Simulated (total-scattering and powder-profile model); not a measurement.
# Distances between atoms in TiPO₄: the function G(r)

TiPO₄, orthorhombic, space group Cmcm (No. 63); a = 5.298 Å, b = 7.911 Å and c = 6.347 Å. Total scattering of neutrons by this structure would give the G(r) below, computed and cut at Q = 25 Å⁻¹.

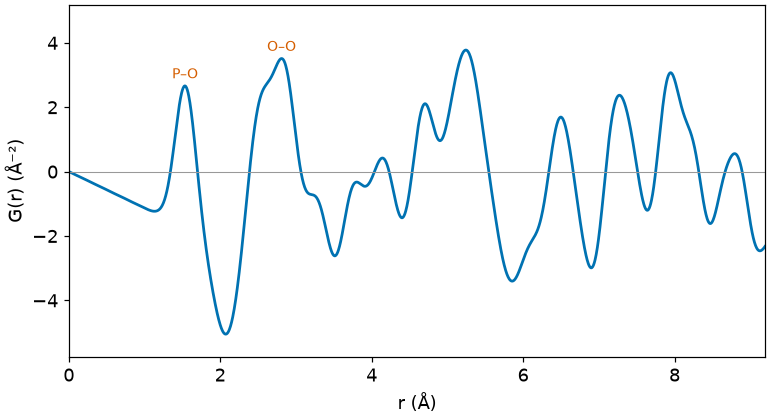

The first peak, at 1.53 Å, comes from P–O pairs: in the structure P has four O neighbours at 1.52 to 1.56 Å. Next come Ti–O pairs at 1.95 Å. Ti scatters neutrons with the opposite phase, so pairs of Ti with P give minima instead of peaks. Below the first distance there are no pairs, so G(r) falls along −4πρ₀r, here with ρ₀ = 0.090 atoms/Å³.

```
 pair  distance (Å)  neighbours per first atom
  P–O  1.52 to 1.56                          4
 Ti–O          1.95                          2
 Ti–O          2.12                          4
  O–O  2.50 to 2.55                          3
  O–O  2.73 to 2.90                        5.5
Ti–Ti          3.17                          2
 Ti–P  3.19 to 3.31                          6
```
